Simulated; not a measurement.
# In on the Mg site in MgF₂: how the atoms around it move

In on the Mg site in MgF₂, a crystal with space group P4₂/mnm: charge state −1, in a supercell of 72 atoms. The atoms were relaxed with PBEsol.

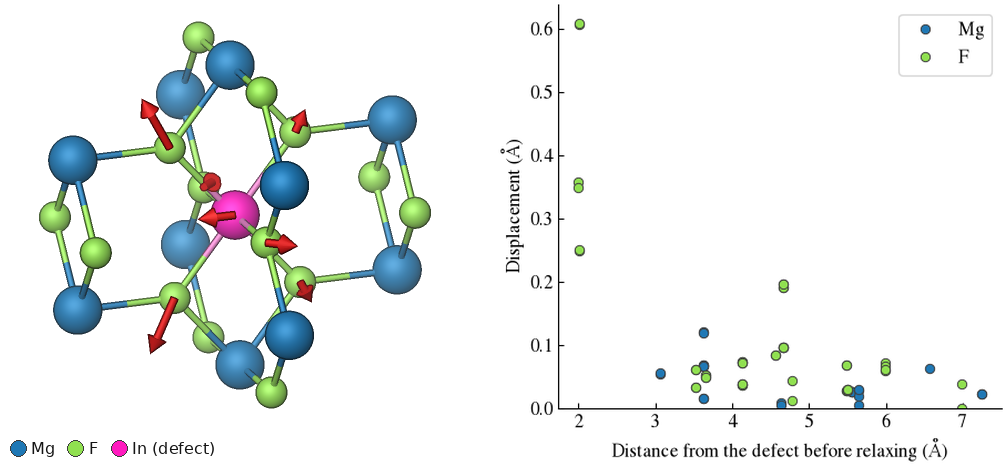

Left: the surroundings of the defect before relaxing, with arrows 2 times as long as the displacements. Right: how far each other atom moves.

The nearest neighbours of the In atom are six F. Their distance from it grows from 2.00 to 2.41 Å on average. They don't all do so alike: afterwards they lie between 2.33 and 2.50 Å away. In itself leaves the site's centre by 0.39 Å. The largest displacement of another atom is 0.61 Å; beyond 4.6 Å, half the shortest distance between a defect and its periodic image, no atom moves by more than 0.20 Å.

Cost of the run (relaxation of atoms, PBEsol, Mg23InF48, 72 atoms, charge -1, k-mesh 1×1×1, cutoff 420 eV): 1.7 min of wall time on 4 threads of Arm Neoverse V1, shared host.
